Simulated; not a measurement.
Geometry relaxation of CH5AlO3

- system: CH5AlO3
- method: RKS PBE0-D4/def2-TZVP

Figures and captions count atoms from 1; the log counts them from 0 in places.

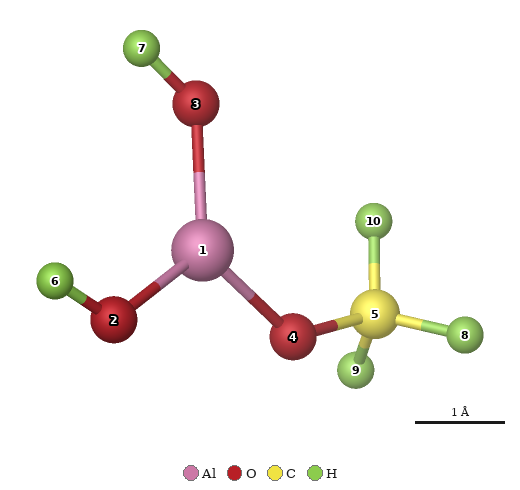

Figure 1. The input geometry (ball-and-stick view, seen at a tilt; atoms are numbered from 1 in the order of the input). Sticks mark near contacts. Bond lengths as drawn: Al–O 1.68 to 1.70 Å, C–H 1.10 Å, C–O 1.40 Å and H–O 0.95 Å.

**Input file**
```yaml
crystal:
  periodic: [false, false, false]
  atoms:
    - {symbol: Al, position_ang: [-0.592789, -0.608467, 0.045630]}
    - {symbol: O, position_ang: [-0.884650, -2.163568, 0.642482]}
    - {symbol: O, position_ang: [-1.753896, 0.622069, -0.074934]}
    - {symbol: O, position_ang: [0.918223, -0.335094, -0.627980]}
    - {symbol: C, position_ang: [1.513058, 0.769461, -1.241775]}
    - {symbol: H, position_ang: [-1.722683, -2.456617, 0.991510]}
    - {symbol: H, position_ang: [-2.669718, 0.541195, 0.179730]}
    - {symbol: H, position_ang: [2.350490, 1.135227, -0.636633]}
    - {symbol: H, position_ang: [1.909616, 0.484310, -2.222114]}
    - {symbol: H, position_ang: [0.811895, 1.600012, -1.388226]}
basis:
  gaussian: {orbitals: def2-TZVP}
hamiltonian: {xc: pbe0, dispersion: d4}
relax: {f_tol: 0.005, max_steps: 200}
```

Run on 8 threads of Intel Xeon @ 2.50GHz, 31 GiB of memory available, shared host.

Launched with:
```bash
dft run in.yaml --threads 8 --pin off --events-out ev --progress --plain --max-ram 19148MiB
```

**Log**
```
Functional definition: PBE0
  name "PBE0"
  cite "Adamo & Barone, J. Chem. Phys. 110, 6158 (1999) doi:10.1063/1.478522"
  cite "Perdew, Burke & Ernzerhof, Phys. Rev. Lett. 77, 3865 (1996) doi:10.1103/PhysRevLett.77.3865"
  parent pbe
  parameter a = 0.25
  parameter kappa = 0.804
  parameter beta = 0.06672455060314922
  exchange = (1 - a)*pbe_x(kappa = kappa, mu = beta*pi^2/3) + a*exact_x
  correlation = pbe_c(beta = beta)
1132 factors; their error is unknown
mean field evaluation 1: about -13838.5203 eV, gradient 9.4e1 eV
mean field evaluation 2: about -13815.1165 eV, gradient 1.5e2 eV
mean field evaluation 4: about -13853.0317 eV, gradient 6.0e0 eV
mean field evaluation 8: about -13853.1147 eV, gradient 3.7e-1 eV
mean field evaluation 16: about -13853.1149 eV, gradient 3.4e-5 eV
mean field -13853.11489395 eV, -509.0925823740 hartree, gradient 3.4e-5 eV, S^2 0.000000; 0 other end points of the search recorded, 0 dependent functions left out
the calculation of the forces begins
reference -13853.11492881 eV, -509.0925836552 hartree; 24, 24 occupied and 167, 167 virtual orbitals, 1132 factors
relax step   1: F+E_penalty+E_count = -13853.25236209 eV  Δ(F+E_penalty+E_count) = +0.000e0 eV  max|allowed force component| = 3.027e-1 eV/Å  Δτ_max = 0.0000 Å  (27 SCF iters, accepted)
these checks for a lower state are left out or cut short: starts, cluster_reference, orbital_swaps, neighbouring_geometries, increment
1132 factors; their error is unknown
mean field -13853.12050317 eV, -509.0927885093 hartree, gradient 2.6e-5 eV, S^2 0.000000; 0 other end points of the search recorded, 0 dependent functions left out
the calculation of the forces begins
reference -13853.12053805 eV, -509.0927897911 hartree; 24, 24 occupied and 167, 167 virtual orbitals, 1132 factors
relax step   2: F+E_penalty+E_count = -13853.25789305 eV  Δ(F+E_penalty+E_count) = -5.531e-3 eV  max|allowed force component| = 2.260e-1 eV/Å  Δτ_max = 0.1106 Å  (29 SCF iters, accepted)
these checks for a lower state are left out or cut short: starts, cluster_reference, orbital_swaps, neighbouring_geometries, increment
1132 factors; their error is unknown
mean field -13853.12574596 eV, -509.0929811781 hartree, gradient 1.9e-5 eV, S^2 0.000000; 0 other end points of the search recorded, 0 dependent functions left out
the calculation of the forces begins
reference -13853.12578083 eV, -509.0929824595 hartree; 24, 24 occupied and 167, 167 virtual orbitals, 1132 factors
relax step   3: F+E_penalty+E_count = -13853.26317759 eV  Δ(F+E_penalty+E_count) = -5.285e-3 eV  max|allowed force component| = 6.969e-2 eV/Å  Δτ_max = 0.0430 Å  (30 SCF iters, accepted)
these checks for a lower state are left out or cut short: starts, cluster_reference, orbital_swaps, neighbouring_geometries, increment
1132 factors; their error is unknown
mean field evaluation 32: about -13853.1074 eV, gradient 2.3e-4 eV
mean field -13853.12606832 eV, -509.0929930246 hartree, gradient 1.8e-5 eV, S^2 0.000000; 0 other end points of the search recorded, 0 dependent functions left out
the calculation of the forces begins
reference -13853.12610318 eV, -509.0929943056 hartree; 24, 24 occupied and 167, 167 virtual orbitals, 1132 factors
relax step   4: F+E_penalty+E_count = -13853.26355159 eV  Δ(F+E_penalty+E_count) = -3.740e-4 eV  max|allowed force component| = 3.583e-2 eV/Å  Δτ_max = 0.0032 Å  (33 SCF iters, accepted)
these checks for a lower state are left out or cut short: starts, cluster_reference, orbital_swaps, neighbouring_geometries, increment
1132 factors; their error is unknown
mean field -13853.12621681 eV, -509.0929984814 hartree, gradient 1.8e-5 eV, S^2 0.000000; 0 other end points of the search recorded, 0 dependent functions left out
the calculation of the forces begins
reference -13853.12625165 eV, -509.0929997620 hartree; 24, 24 occupied and 167, 167 virtual orbitals, 1132 factors
relax step   5: F+E_penalty+E_count = -13853.26375608 eV  Δ(F+E_penalty+E_count) = -2.045e-4 eV  max|allowed force component| = 9.517e-3 eV/Å  Δτ_max = 0.0058 Å  (33 SCF iters, accepted)
these checks for a lower state are left out or cut short: starts, cluster_reference, orbital_swaps, neighbouring_geometries, increment
1132 factors; their error is unknown
mean field -13853.12645891 eV, -509.0930073786 hartree, gradient 1.8e-5 eV, S^2 0.000000; 0 other end points of the search recorded, 0 dependent functions left out
the calculation of the forces begins
reference -13853.12649378 eV, -509.0930086599 hartree; 24, 24 occupied and 167, 167 virtual orbitals, 1132 factors
relax step   6: F+E_penalty+E_count = -13853.26398845 eV  Δ(F+E_penalty+E_count) = -2.324e-4 eV  max|allowed force component| = 2.273e-3 eV/Å  Δτ_max = 0.0152 Å  (31 SCF iters, accepted)
these checks for a lower state are left out or cut short: starts, cluster_reference, orbital_swaps, neighbouring_geometries, increment
1132 factors; their error is unknown
mean field -13853.12649282 eV, -509.0930086249 hartree, gradient 1.8e-5 eV, S^2 0.000000; 0 other end points of the search recorded, 0 dependent functions left out
the calculation of the forces begins
reference -13853.12652769 eV, -509.0930099063 hartree; 24, 24 occupied and 167, 167 virtual orbitals, 1132 factors
relax step   7: F+E_penalty+E_count = -13853.26402081 eV  Δ(F+E_penalty+E_count) = -3.236e-5 eV  max|allowed force component| = 2.698e-3 eV/Å  Δτ_max = 0.0085 Å  (31 SCF iters, accepted)
these checks for a lower state are left out or cut short: starts, cluster_reference, orbital_swaps, neighbouring_geometries, increment
1132 factors; their error is unknown
mean field evaluation 64: about -13853.1265 eV, gradient 1.8e-5 eV
mean field -13853.12653045 eV, -509.0930100078 hartree, gradient 1.8e-5 eV, S^2 0.000000; 0 other end points of the search recorded, 0 dependent functions left out
the calculation of the forces begins
reference -13853.12656533 eV, -509.0930112893 hartree; 24, 24 occupied and 167, 167 virtual orbitals, 1132 factors
relax step   8: F+E_penalty+E_count = -13853.26405496 eV  Δ(F+E_penalty+E_count) = -3.415e-5 eV  max|allowed force component| = 3.941e-3 eV/Å  Δτ_max = 0.0136 Å  (31 SCF iters, accepted)
these checks for a lower state are left out or cut short: starts, cluster_reference, orbital_swaps, neighbouring_geometries, increment
1132 factors; their error is unknown
mean field -13853.12656370 eV, -509.0930112294 hartree, gradient 1.8e-5 eV, S^2 0.000000; 0 other end points of the search recorded, 0 dependent functions left out
the calculation of the forces begins
reference -13853.12659857 eV, -509.0930125110 hartree; 24, 24 occupied and 167, 167 virtual orbitals, 1132 factors
relax step   9: F+E_penalty+E_count = -13853.26408385 eV  Δ(F+E_penalty+E_count) = -2.889e-5 eV  max|allowed force component| = 7.130e-3 eV/Å  Δτ_max = 0.0185 Å  (31 SCF iters, accepted)
these checks for a lower state are left out or cut short: starts, cluster_reference, orbital_swaps, neighbouring_geometries, increment
1132 factors; their error is unknown
mean field -13853.12650082 eV, -509.0930089187 hartree, gradient 1.8e-5 eV, S^2 0.000000; 0 other end points of the search recorded, 0 dependent functions left out
the calculation of the forces begins
reference -13853.12653569 eV, -509.0930102003 hartree; 24, 24 occupied and 167, 167 virtual orbitals, 1132 factors
relax step  10: F+E_penalty+E_count = -13853.26402293 eV  Δ(F+E_penalty+E_count) = +6.092e-5 eV  max|allowed force component| = 2.373e-2 eV/Å  Δτ_max = 0.0133 Å  (31 SCF iters, rejected (line search))
these checks for a lower state are left out or cut short: starts, cluster_reference, orbital_swaps, neighbouring_geometries, increment
1132 factors; their error is unknown
mean field -13853.12657197 eV, -509.0930115336 hartree, gradient 1.8e-5 eV, S^2 0.000000; 0 other end points of the search recorded, 0 dependent functions left out
the calculation of the forces begins
reference -13853.12660685 eV, -509.0930128151 hartree; 24, 24 occupied and 167, 167 virtual orbitals, 1132 factors
relax step  11: F+E_penalty+E_count = -13853.26409346 eV  Δ(F+E_penalty+E_count) = -9.610e-6 eV  max|allowed force component| = 4.602e-3 eV/Å  Δτ_max = 0.0043 Å  (32 SCF iters, accepted)
1132 factors; their error is unknown
mean field evaluation 96: about -13852.8899 eV, gradient 1.1e1 eV
```

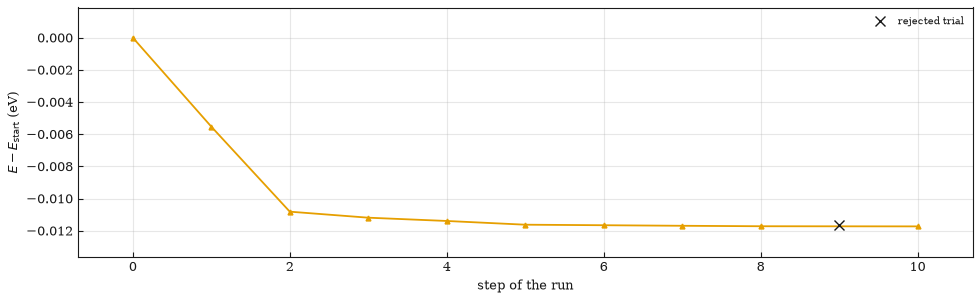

Figure 2. Progress of the relaxation, step by step (the first geometry is step 0 here and step 1 in the log).

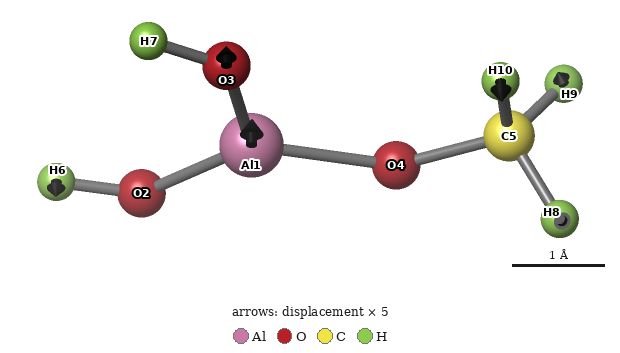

Figure 3. The starting structure with the displacements as black arrows, magnified 5 times (ball-and-stick view, seen at a tilt). The two geometries are laid on each other by the best rigid fit. Over 10 geometry steps the energy falls by 0.012 eV. The largest force component goes from 0.3 to 0.0046 eV/Å. The line search rejected the trial step at point 9 (counted from 0) and went back. Al1 moves most after the best rigid fit: 0.069 Å. Largest moves by element: Al 0.069 Å, H 0.055 Å, O 0.053 Å, C 0.011 Å. (Atoms are counted from 1 in the order of the input.)

```
mean field -13853.12657197 eV, -509.0930115336 hartree, gradient 1.8e-5 eV, S^2 0.000000; 1 other end points of the search recorded, 0 dependent functions left out
the calculation of the forces begins
reference -13853.12660685 eV, -509.0930128151 hartree; 24, 24 occupied and 167, 167 virtual orbitals, 1132 factors
Total energy: -13853.26412833 eV, -509.0980666365 hartree
Atom 0 at    -0.611879    -0.631831    -0.016027 Å, force    -0.001126     0.000402    -0.000536 eV/Å
Atom 1 at    -0.882352    -2.156779     0.655968 Å, force    -0.000048    -0.000179     0.000117 eV/Å
Atom 2 at    -1.767596     0.600065    -0.121033 Å, force    -0.000328     0.000006     0.000843 eV/Å
Atom 3 at     0.919740    -0.330076    -0.620409 Å, force     0.001190     0.000082     0.000291 eV/Å
Atom 4 at     1.517394     0.775261    -1.233476 Å, force     0.002294     0.003238    -0.001889 eV/Å
Atom 5 at    -1.714135    -2.439081     1.028452 Å, force     0.000144    -0.000004     0.000031 eV/Å
Atom 6 at    -2.667158     0.538942     0.191032 Å, force     0.000930    -0.000127    -0.000670 eV/Å
Atom 7 at     2.378766     1.109674    -0.645295 Å, force    -0.004187    -0.001669    -0.002974 eV/Å
Atom 8 at     1.878214     0.500819    -2.230568 Å, force    -0.001821     0.001490     0.004602 eV/Å
Atom 9 at     0.828553     1.621535    -1.340953 Å, force     0.002951    -0.003239     0.000185 eV/Å
Dipole moment:    -0.471031     0.091079     0.115907 e Å
```

**Trajectory as extended XYZ (Å, eV, eV/Å), 11 frames, from step=1 to step=11**
```
10
Properties=species:S:1:pos:R:3:forces:R:3 step=1 energy=-13853.25236
Al   -0.5928   -0.6085    0.0456   -0.1171  -0.1046  -0.3027
O    -0.8847   -2.1636    0.6425    0.0444   0.1030   0.0457
O    -1.7539    0.6221   -0.0749    0.1048  -0.0452   0.0700
O     0.9182   -0.3351   -0.6280   -0.0445  -0.0054   0.1439
C     1.5131    0.7695   -1.2418    0.0355   0.0761  -0.0108
H    -1.7227   -2.4566    0.9915   -0.0059   0.0087   0.0206
H    -2.6697    0.5412    0.1797    0.0010   0.0010   0.0295
H     2.3505    1.1352   -0.6366   -0.0115  -0.0077  -0.0079
H     1.9096    0.4843   -2.2221   -0.0097  -0.0173   0.0086
H     0.8119    1.6000   -1.3882    0.0030  -0.0086   0.0031
10
Properties=species:S:1:pos:R:3:forces:R:3 step=2 energy=-13853.25789
Al   -0.6253   -0.6448   -0.0536    0.0350   0.0522   0.2260
O    -0.8853   -2.1652    0.6453   -0.0528   0.0803  -0.0951
O    -1.7581    0.6190   -0.0830   -0.0104  -0.1238  -0.0447
O     0.9116   -0.3440   -0.6552   -0.1101  -0.0386   0.0130
C     1.5167    0.7728   -1.2385    0.0130   0.0182  -0.0640
H    -1.7094   -2.4428    1.0412    0.0569   0.0336  -0.0389
H    -2.6611    0.5582    0.2242    0.0918  -0.0058  -0.0250
H     2.3309    1.1406   -0.6031   -0.0334  -0.0263  -0.0026
H     1.9472    0.4976   -2.2080   -0.0023   0.0125   0.0179
H     0.8123    1.5974   -1.4015    0.0122  -0.0022   0.0134
10
Properties=species:S:1:pos:R:3:forces:R:3 step=3 energy=-13853.26318
Al   -0.6123   -0.6309   -0.0152   -0.0157  -0.0086   0.0117
O    -0.8855   -2.1642    0.6441   -0.0032   0.0693  -0.0349
O    -1.7565    0.6186   -0.0821    0.0409  -0.0697  -0.0076
O     0.9143   -0.3403   -0.6440   -0.0644  -0.0154   0.0451
C     1.5152    0.7719   -1.2402    0.0169   0.0258  -0.0243
H    -1.7151   -2.4467    1.0223    0.0146   0.0136  -0.0053
H    -2.6634    0.5505    0.2079    0.0245  -0.0010   0.0051
H     2.3384    1.1375   -0.6162   -0.0120  -0.0102  -0.0035
H     1.9319    0.4928   -2.2140   -0.0056   0.0005   0.0088
H     0.8124    1.5993   -1.3950    0.0039  -0.0044   0.0049
10
Properties=species:S:1:pos:R:3:forces:R:3 step=4 energy=-13853.26355
Al   -0.6116   -0.6308   -0.0145   -0.0045  -0.0081  -0.0005
O    -0.8856   -2.1627    0.6435   -0.0014   0.0339  -0.0189
O    -1.7556    0.6165   -0.0843    0.0218  -0.0358  -0.0088
O     0.9140   -0.3401   -0.6427   -0.0320  -0.0032   0.0279
C     1.5146    0.7720   -1.2400    0.0115   0.0139  -0.0133
H    -1.7153   -2.4441    1.0216    0.0040   0.0052   0.0010
H    -2.6613    0.5489    0.2081    0.0079   0.0018   0.0081
H     2.3385    1.1364   -0.6167   -0.0042  -0.0050  -0.0020
H     1.9298    0.4927   -2.2142   -0.0039   0.0001   0.0036
H     0.8122    1.5998   -1.3932    0.0009  -0.0028   0.0029
10
Properties=species:S:1:pos:R:3:forces:R:3 step=5 energy=-13853.26376
Al   -0.6115   -0.6317   -0.0161    0.0095  -0.0037  -0.0034
O    -0.8860   -2.1612    0.6431   -0.0043  -0.0076  -0.0013
O    -1.7552    0.6132   -0.0890   -0.0086   0.0011  -0.0093
O     0.9137   -0.3396   -0.6411    0.0050   0.0094   0.0060
C     1.5143    0.7724   -1.2394    0.0013  -0.0021  -0.0020
H    -1.7155   -2.4408    1.0225   -0.0021  -0.0017   0.0040
H    -2.6589    0.5473    0.2098   -0.0014   0.0046   0.0071
H     2.3397    1.1349   -0.6174    0.0026  -0.0005  -0.0004
H     1.9268    0.4931   -2.2145   -0.0013   0.0003  -0.0017
H     0.8123    1.6009   -1.3901   -0.0008   0.0001   0.0011
10
Properties=species:S:1:pos:R:3:forces:R:3 step=6 energy=-13853.26399
Al   -0.6115   -0.6322   -0.0158    0.0013   0.0009  -0.0001
O    -0.8865   -2.1617    0.6439    0.0011   0.0004  -0.0005
O    -1.7602    0.6077   -0.1014    0.0001  -0.0002  -0.0021
O     0.9177   -0.3335   -0.6281   -0.0009  -0.0017  -0.0001
C     1.5157    0.7737   -1.2377    0.0017   0.0003   0.0023
H    -1.7169   -2.4422    1.0210   -0.0003   0.0002   0.0003
H    -2.6594    0.5478    0.2117   -0.0016  -0.0003   0.0007
H     2.3511    1.1330   -0.6273    0.0005  -0.0002  -0.0018
H     1.9138    0.4905   -2.2178   -0.0016  -0.0008   0.0002
H     0.8159    1.6053   -1.3808   -0.0003   0.0014   0.0011
10
Properties=species:S:1:pos:R:3:forces:R:3 step=7 energy=-13853.26402
Al   -0.6115   -0.6322   -0.0157   -0.0027   0.0022  -0.0013
O    -0.8861   -2.1611    0.6455    0.0020   0.0002   0.0016
O    -1.7624    0.6052   -0.1073   -0.0001   0.0007   0.0015
O     0.9186   -0.3318   -0.6245    0.0010  -0.0021   0.0003
C     1.5162    0.7742   -1.2366    0.0002   0.0001  -0.0002
H    -1.7167   -2.4419    1.0217   -0.0001   0.0002  -0.0005
H    -2.6604    0.5469    0.2097    0.0005  -0.0014  -0.0018
H     2.3573    1.1295   -0.6318   -0.0006  -0.0014  -0.0009
H     1.9062    0.4911   -2.2200   -0.0011   0.0012   0.0006
H     0.8183    1.6086   -1.3733    0.0009   0.0002   0.0009
10
Properties=species:S:1:pos:R:3:forces:R:3 step=8 energy=-13853.26405
Al   -0.6118   -0.6322   -0.0162   -0.0039   0.0020  -0.0019
O    -0.8848   -2.1596    0.6492    0.0019   0.0004   0.0021
O    -1.7651    0.6025   -0.1140    0.0005   0.0008   0.0031
O     0.9190   -0.3309   -0.6228    0.0017  -0.0014   0.0004
C     1.5168    0.7747   -1.2354    0.0007   0.0019  -0.0012
H    -1.7156   -2.4408    1.0245   -0.0001   0.0001  -0.0009
H    -2.6627    0.5445    0.2043    0.0013  -0.0016  -0.0027
H     2.3655    1.1223   -0.6366   -0.0028  -0.0024  -0.0023
H     1.8960    0.4945   -2.2239   -0.0018   0.0023   0.0031
H     0.8222    1.6136   -1.3613    0.0027  -0.0021   0.0002
10
Properties=species:S:1:pos:R:3:forces:R:3 step=9 energy=-13853.26408
Al   -0.6122   -0.6323   -0.0171   -0.0019   0.0025   0.0031
O    -0.8828   -2.1573    0.6548    0.0004   0.0003  -0.0004
O    -1.7677    0.6000   -0.1210   -0.0003  -0.0006   0.0016
O     0.9195   -0.3302   -0.6212    0.0010  -0.0006   0.0003
C     1.5174    0.7752   -1.2337    0.0026   0.0037  -0.0044
H    -1.7142   -2.4393    1.0282    0.0002   0.0001  -0.0007
H    -2.6661    0.5405    0.1949    0.0022  -0.0010  -0.0023
H     2.3764    1.1121   -0.6432   -0.0071  -0.0031  -0.0043
H     1.8819    0.4996   -2.2292   -0.0022   0.0035   0.0066
H     0.8274    1.6202   -1.3448    0.0052  -0.0047   0.0006
10
Properties=species:S:1:pos:R:3:forces:R:3 step=10 energy=-13853.26402 accepted=F
Al   -0.6106   -0.6301   -0.0119   -0.0071  -0.0090  -0.0237
O    -0.8815   -2.1557    0.6582    0.0011   0.0005   0.0074
O    -1.7687    0.5988   -0.1242   -0.0015   0.0039   0.0079
O     0.9201   -0.3295   -0.6189    0.0047   0.0038   0.0054
C     1.5176    0.7754   -1.2330    0.0055   0.0065  -0.0004
H    -1.7141   -2.4389    1.0284    0.0005   0.0001   0.0010
H    -2.6692    0.5363    0.1851    0.0028   0.0008  -0.0001
H     2.3844    1.1045   -0.6495   -0.0086  -0.0018  -0.0076
H     1.8704    0.5029   -2.2336   -0.0041   0.0022   0.0106
H     0.8311    1.6247   -1.3328    0.0067  -0.0071  -0.0004
10
Properties=species:S:1:pos:R:3:forces:R:3 step=11 energy=-13853.26409
Al   -0.6119   -0.6318   -0.0160   -0.0011   0.0004  -0.0005
O    -0.8824   -2.1568    0.6560    0.0000  -0.0002   0.0001
O    -1.7676    0.6001   -0.1210   -0.0003   0.0000   0.0008
O     0.9197   -0.3301   -0.6204    0.0012   0.0001   0.0003
C     1.5174    0.7753   -1.2335    0.0023   0.0032  -0.0019
H    -1.7141   -2.4391    1.0285    0.0001   0.0000   0.0000
H    -2.6672    0.5389    0.1910    0.0009  -0.0001  -0.0007
H     2.3788    1.1097   -0.6453   -0.0042  -0.0017  -0.0030
H     1.8782    0.5008   -2.2306   -0.0018   0.0015   0.0046
H     0.8286    1.6215   -1.3410    0.0030  -0.0032   0.0002
```

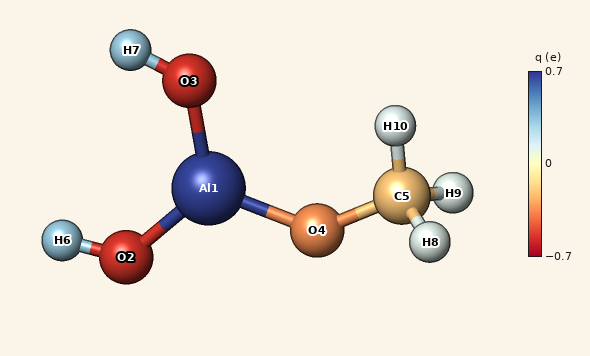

Figure 4. Mulliken charges, as the colour of each atom (ball-and-stick view, seen at a tilt; atoms are numbered from 1 in the order of the input; Mulliken charges depend strongly on the basis). By element: Al +0.66, O −0.55 to −0.34, C −0.20 and H +0.11 to +0.31 e.

**Summary**

- outcome: converged
- total energy: −13853.2641 eV
- mean-field energy: −13853.1266 eV
- dispersion energy: −0.1375 eV
- SCF solution under orbital rotations: stable
- largest force (length of the vector) at the end: 0.005 eV/Å
- dipole moment: 2.37 D
- wall time: 16 s (CPU time 1.7 min)
- peak memory: 0.58 GiB
